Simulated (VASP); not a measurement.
# TaC: structure and properties in VASP, part 4 of 4

Aim: relax TaC, then compute properties on the relaxed cell. The start is a cell from a database of measured crystal structures.

VASP 6.6.1; PBE with D3(BJ); plane waves and PAW (Ta_pv, C).

Still holding for the runs below: This run has no spin polarisation. Its electron count is odd, so without a moment it is a metal by construction. The k-mesh is coarse for a metal.

So far. Step 9 (Volume scan with PBE + D3(BJ) (run 3)): The run ends at a pressure of 7.20 GPa.

The database entry behind the starting cell differs from later determinations by our own check (0.1 to 0.3 % short, probably kX units), so it need not match the best structure at ambient conditions.

## 10. Volume scan with PBE + D3(BJ) (run 4)

The input, INCAR:

```
SYSTEM = TaC
PREC = Accurate
ENCUT = 520
EDIFF = 1E-06
NELM = 100
ISMEAR = 0
SIGMA = 0.05
LREAL = .FALSE.
ALGO = Normal
GGA = PE
IVDW = 12
NBANDS = 13
LORBIT = 11
LWAVE = .FALSE.
LCHARG = .FALSE.
KPAR = 2
ISIF = 2
```

The input, POSCAR:

```
TaC
1.0
    0.0000000000      2.2243448053      2.2243448053
    2.2243448053      0.0000000000      2.2243448053
    2.2243448053      2.2243448053      0.0000000000
Ta C
1 1
Direct
    0.0000000000      0.0000000000      0.0000000000
    0.5000000000      0.5000000000      0.5000000000
```

The input, KPOINTS:

```
Automatic mesh
0
Gamma
9 9 9
0 0 0
```

Potentials, in the order of the species: Ta_pv and C (PBE family, release 64).

Launch:

```
> mpirun -np 2 vasp_std
```

The log of the run:

```text
[... set-up lines as in an earlier step ...]
 entering main loop
       N       E                     dE             d eps       ncg     rms          rms(c)
DAV:   1     0.828863144497E+02    0.82886E+02   -0.79884E+03   910   0.113E+03
DAV:   2    -0.228606850248E+02   -0.10575E+03   -0.10167E+03  1130   0.304E+02
DAV:   3    -0.256591275842E+02   -0.27984E+01   -0.27788E+01  1050   0.449E+01
DAV:   4    -0.256766111723E+02   -0.17484E-01   -0.17477E-01  1040   0.397E+00
[...]
DAV:  11    -0.221808494221E+02    0.35253E-04   -0.61319E-05  1070   0.807E-02    0.103E-02
DAV:  12    -0.221808483484E+02    0.10736E-05   -0.10249E-05  1060   0.279E-02    0.351E-03
DAV:  13    -0.221808477640E+02    0.58446E-06   -0.21245E-07   495   0.455E-03
   1 F= -.23104722E+02 E0= -.23103842E+02  d E =-.175892E-02
```

Wall time 4 s (2 MPI ranks of AMD EPYC 9R14 (Zen 4), shared host); peak memory 0.25 GiB.

From OUTCAR (step 10):

```text
 Edisp (eV)   -0.92387

  Total       0.00247     0.00247     0.00247     0.00000     0.00000     0.00000
  in kB       0.17979     0.17979     0.17979     0.00000     0.00000     0.00000
  external pressure =        0.18 kB  Pullay stress =        0.00 kB

 POSITION                                       TOTAL-FORCE (eV/Angst)
 -----------------------------------------------------------------------------------
      0.00000      0.00000      0.00000        -0.000000      0.000000      0.000000
      2.22434      2.22434      2.22434         0.000000      0.000000     -0.000000
 -----------------------------------------------------------------------------------
    total drift:                                0.000000     -0.000000     -0.000000

  FREE ENERGIE OF THE ION-ELECTRON SYSTEM (eV)
  ---------------------------------------------------
  free  energy   TOTEN  =       -23.1047216380 eV

  energy  without entropy=      -23.1029627138  energy(sigma->0) =      -23.10384218

[... 2 parts as in an earlier step ...]

[... 1 further part left out ...]
[key lines of the parts left out:]
E-fermi :   8.3992
```

The pressure falls from 7.20 to 0.02 GPa.

The run ends at a pressure of 0.02 GPa.

## 11. Volume scan with PBE + D3(BJ) (run 5)

INCAR is that of step 10.

The input, POSCAR:

```
TaC
1.0
    0.0000000000      2.2390759949      2.2390759949
    2.2390759949      0.0000000000      2.2390759949
    2.2390759949      2.2390759949      0.0000000000
Ta C
1 1
Direct
    0.0000000000      0.0000000000      0.0000000000
    0.5000000000      0.5000000000      0.5000000000
```

KPOINTS is that of step 10.

Launch:

```
> mpirun -np 2 vasp_std
```

The log of the run:

```text
[... set-up lines as in an earlier step ...]
 entering main loop
       N       E                     dE             d eps       ncg     rms          rms(c)
DAV:   1     0.817237897999E+02    0.81724E+02   -0.80574E+03   910   0.113E+03
DAV:   2    -0.227506639414E+02   -0.10447E+03   -0.99471E+02  1115   0.295E+02
DAV:   3    -0.256737100266E+02   -0.29230E+01   -0.29041E+01  1058   0.454E+01
DAV:   4    -0.256932719474E+02   -0.19562E-01   -0.19553E-01  1030   0.398E+00
[...]
DAV:  11    -0.221909639565E+02    0.40496E-04   -0.69247E-05  1070   0.840E-02    0.107E-02
DAV:  12    -0.221909629339E+02    0.10226E-05   -0.11600E-05  1050   0.291E-02    0.365E-03
DAV:  13    -0.221909623059E+02    0.62807E-06   -0.20391E-07   505   0.450E-03
   1 F= -.23095909E+02 E0= -.23095056E+02  d E =-.170671E-02
```

Elapsed: 4 s, on 2 MPI ranks; peak memory 0.24 GiB; 6.8 s of CPU time.

OUTCAR, selected parts (step 11):

```text
 Edisp (eV)   -0.90495

  Total      -0.90317    -0.90317    -0.90317     0.00000    -0.00000    -0.00000
  in kB     -64.45328   -64.45328   -64.45328     0.00000    -0.00000    -0.00000
  external pressure =      -64.45 kB  Pullay stress =        0.00 kB

 POSITION                                       TOTAL-FORCE (eV/Angst)
 -----------------------------------------------------------------------------------
      0.00000      0.00000      0.00000         0.000000      0.000000      0.000000
      2.23908      2.23908      2.23908        -0.000000     -0.000000      0.000000
 -----------------------------------------------------------------------------------
    total drift:                                0.000000     -0.000000     -0.000000

  FREE ENERGIE OF THE ION-ELECTRON SYSTEM (eV)
  ---------------------------------------------------
  free  energy   TOTEN  =       -23.0959089516 eV

  energy  without entropy=      -23.0942022386  energy(sigma->0) =      -23.09505560

[... 1 part as in an earlier step ...]

[... 2 further parts left out ...]
[key lines of the parts left out:]
E-fermi :   8.2002
```

The pressure falls from 0.02 to -6.45 GPa.

The run ends at a pressure of -6.45 GPa.

## 12. Volume scan with PBE + D3(BJ) (run 6)

INCAR is that of step 11.

The input, POSCAR:

```
TaC
1.0
    0.0000000000      2.2536158568      2.2536158568
    2.2536158568      0.0000000000      2.2536158568
    2.2536158568      2.2536158568      0.0000000000
Ta C
1 1
Direct
    0.0000000000      0.0000000000      0.0000000000
    0.5000000000      0.5000000000      0.5000000000
```

KPOINTS is that of step 11.

Launch:

```
> mpirun -np 2 vasp_std
```

The log of the run:

```text
[... set-up lines as in an earlier step ...]
 entering main loop
       N       E                     dE             d eps       ncg     rms          rms(c)
DAV:   1     0.763998039122E+02    0.76400E+02   -0.78880E+03   910   0.113E+03
DAV:   2    -0.228990813453E+02   -0.99299E+02   -0.95340E+02  1125   0.291E+02
DAV:   3    -0.256736849203E+02   -0.27746E+01   -0.27528E+01  1100   0.436E+01
DAV:   4    -0.256938383163E+02   -0.20153E-01   -0.20142E-01  1005   0.403E+00
[...]
DAV:  11    -0.221835248285E+02    0.45046E-04   -0.77404E-05  1093   0.866E-02    0.111E-02
DAV:  12    -0.221835239297E+02    0.89884E-06   -0.12162E-05  1045   0.293E-02    0.366E-03
DAV:  13    -0.221835232871E+02    0.64258E-06   -0.16438E-07   490   0.413E-03
   1 F= -.23070277E+02 E0= -.23069441E+02  d E =-.167312E-02
```

Elapsed: 4 s, on 2 MPI ranks; peak memory 0.25 GiB; 6.9 s of CPU time.

Parts of OUTCAR (step 12):

```text
 Edisp (eV)   -0.88675

  Total      -1.75296    -1.75296    -1.75296     0.00000     0.00000     0.00000
  in kB    -122.69139  -122.69139  -122.69139     0.00000     0.00000     0.00000
  external pressure =     -122.69 kB  Pullay stress =        0.00 kB

 POSITION                                       TOTAL-FORCE (eV/Angst)
 -----------------------------------------------------------------------------------
      0.00000      0.00000      0.00000         0.000000      0.000000     -0.000000
      2.25362      2.25362      2.25362         0.000000     -0.000000      0.000000
 -----------------------------------------------------------------------------------
    total drift:                                0.000000     -0.000000     -0.000000

  FREE ENERGIE OF THE ION-ELECTRON SYSTEM (eV)
  ---------------------------------------------------
  free  energy   TOTEN  =       -23.0702773393 eV

  energy  without entropy=      -23.0686042171  energy(sigma->0) =      -23.06944078

[... 1 part as in an earlier step ...]

[... 2 further parts left out ...]
[key lines of the parts left out:]
E-fermi :   8.0069
```

The pressure falls from -6.45 to -12.27 GPa.

The run ends at a pressure of -12.27 GPa.

## 13. Volume scan with PBE + D3(BJ) (run 7)

A prediction first. A parabola through the 6 pressures of evenly scaled cells so far, P = 0.00 -341.7 t +746 t² GPa with t = ln(V/V₁) and V₁ the volume at scale 1, gives -17.37 GPa at t = +0.0583.

INCAR is that of step 12.

The input, POSCAR:

```
TaC
1.0
    0.0000000000      2.2679704850      2.2679704850
    2.2679704850      0.0000000000      2.2679704850
    2.2679704850      2.2679704850      0.0000000000
Ta C
1 1
Direct
    0.0000000000      0.0000000000      0.0000000000
    0.5000000000      0.5000000000      0.5000000000
```

KPOINTS is that of step 12.

Launch:

```
> mpirun -np 2 vasp_std
```

The log of the run:

```text
[... set-up lines as in an earlier step ...]
 entering main loop
       N       E                     dE             d eps       ncg     rms          rms(c)
DAV:   1     0.807335148569E+02    0.80734E+02   -0.81030E+03   910   0.113E+03
DAV:   2    -0.225888597024E+02   -0.10332E+03   -0.98570E+02  1150   0.293E+02
DAV:   3    -0.256560643232E+02   -0.30672E+01   -0.30419E+01  1083   0.455E+01
DAV:   4    -0.256798238703E+02   -0.23760E-01   -0.23750E-01  1015   0.427E+00
[...]
DAV:  11    -0.221601555266E+02    0.50668E-04   -0.88749E-05  1088   0.898E-02    0.114E-02
DAV:  12    -0.221601548475E+02    0.67905E-06   -0.12210E-05  1035   0.291E-02    0.359E-03
DAV:  13    -0.221601542124E+02    0.63512E-06   -0.12931E-07   500   0.357E-03
   1 F= -.23029409E+02 E0= -.23028582E+02  d E =-.165376E-02
```

The job ended after 4 s (2 MPI ranks; peak memory 0.25 GiB; 6.8 s of CPU time).

OUTCAR, selected parts (step 13):

```text
 Edisp (eV)   -0.86926

  Total      -2.54992    -2.54992    -2.54992     0.00000     0.00000    -0.00000
  in kB    -175.10324  -175.10324  -175.10324     0.00000     0.00000    -0.00000
  external pressure =     -175.10 kB  Pullay stress =        0.00 kB

 POSITION                                       TOTAL-FORCE (eV/Angst)
 -----------------------------------------------------------------------------------
      0.00000      0.00000      0.00000         0.000000     -0.000000      0.000000
      2.26797      2.26797      2.26797        -0.000000      0.000000     -0.000000
 -----------------------------------------------------------------------------------
    total drift:                                0.000000     -0.000000     -0.000000

  FREE ENERGIE OF THE ION-ELECTRON SYSTEM (eV)
  ---------------------------------------------------
  free  energy   TOTEN  =       -23.0294092554 eV

  energy  without entropy=      -23.0277554970  energy(sigma->0) =      -23.02858238

[... 1 part as in an earlier step ...]

[... 2 further parts left out ...]
[key lines of the parts left out:]
E-fermi :   7.8190
```

The pressure falls from -12.27 to -17.51 GPa. The parabola predicted -17.37 GPa, +0.14 GPa off.

## 14. Side by side

Times are for 2 MPI ranks of AMD EPYC 9R14 (Zen 4), shared host. Results by setting:

| no. | volume scale | energy above the lowest point (meV/atom) | pressure (GPa) | time | memory (GiB) |
| --- | --- | --- | --- | --- | --- |
| 1 | 0.94 | 47.33 | 24.02 | 4 s | 0.25 |
| 2 | 0.96 | 20.39 | 15.17 | 4 s | 0.25 |
| 3 | 0.98 | 4.99 | 7.198 | 4 s | 0.24 |
| 4 | 1 | 0 | 0.01798 | 4 s | 0.25 |
| 5 | 1.02 | 4.39 | -6.445 | 4 s | 0.24 |
| 6 | 1.04 | 17.2 | -12.27 | 4 s | 0.25 |
| 7 | 1.06 | 37.63 | -17.51 | 4 s | 0.25 |

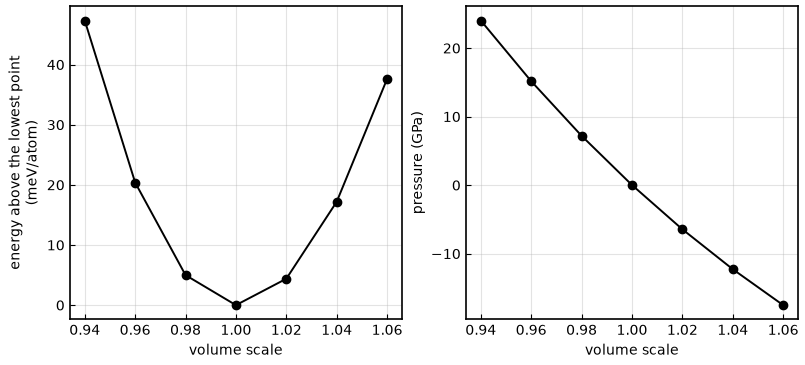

The series as plots.

## 15. Fit for PBE + D3(BJ)

This step: Birch-Murnaghan fit, PBE with D3(BJ); plane waves and PAW (VASP 6.6.1).

No new run; the numbers come from the runs before.

This step gave:

```yaml
pressure_derivative_of_the_bulk_modulus: 4.228
r_m_s_error_of_the_fit: 5.28e-6 eV/atom
minimum_inside_the_sampled_range: yes
bulk_modulus: 340.2 GPa
equilibrium_volume_of_the_fit: 11.01 Å³/atom
```

Energy above the fitted minimum against volume:

| volume (Å³/atom) | energy above the fitted minimum (eV/atom) |
| --- | --- |
| 10.345 | 0.0473 |
| 10.565 | 0.0204 |
| 10.785 | 0.00498 |
| 11.005 | -3.4e-6 |
| 11.226 | 0.00439 |
| 11.446 | 0.0172 |
| 11.666 | 0.0376 |

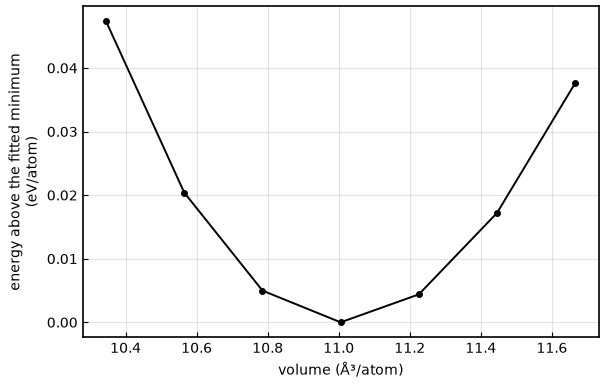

Energy above the fitted minimum, plotted against volume.

The fitted volume lies +0.03 % from the relaxed one.

## 16. Summary of results

```json
{
 "relaxed volume": "11.01 Å³/atom",
 "relaxed conventional cell a, b, c": "4.449, 4.449, 4.449 Å",
 "space group after relaxing, within 0.02 Å": "Fm-3m (No. 225)",
 "band gap": "none, a metal",
 "DOS at the Fermi level": "0.623 states/eV/cell",
 "highest zone-centre mode": "561 cm⁻¹",
 "bulk modulus from the fit": "340 GPa",
 "volume from the fit": "11.0 Å³/atom"
}
```

What this shows: With PBE + D3(BJ), TaC relaxes to 11.01 Å³/atom in space group Fm-3m (held by the symmetry of the run), comes out as a metal and has a bulk modulus of 340 GPa. Against the listed cell the volume lies +0.2 %. Band structure (PBE + D3(BJ)): Of the bands kept, 3 cross the Fermi level on this path. Zone-centre phonons (PBE + D3(BJ)): The highest mode in this list at Γ, 561.3 cm⁻¹, is mostly motion of C (94 % of the kinetic energy). Spin-orbit coupling is left out, and with elements this heavy it would split and shift bands near the Fermi level. The k-sampling is coarse for a metal, so the Fermi level, pressures and the shape of the cell carry errors. With an odd electron count and no spin the cell is a metal by construction. Modes at Γ alone can't show that the crystal is stable at other wave vectors. No search among competing phases was made, and a listed structure need not be the one stable at ambient conditions. All values are for a static lattice at zero temperature.

[Lines on the potential files, build, host, timing and source positions are cut from VASP's logs without a mark.]

[Logs are printed without paths, hosts, clocks, repeated set-up lines and the standing remarks that a program may print on its own settings, such as how far it seeks lower states.]

[Hosts, paths, dates, database ids (printed as entryN), source tags and the programs' standing remarks are cut or masked in the printed files.]

[A measured line is paired with the nearest computed mode of its activity, which favours agreement.]

[In band tables of VASP the shares of atoms and orbitals are scaled to a sum of 1 inside the atoms' spheres.]
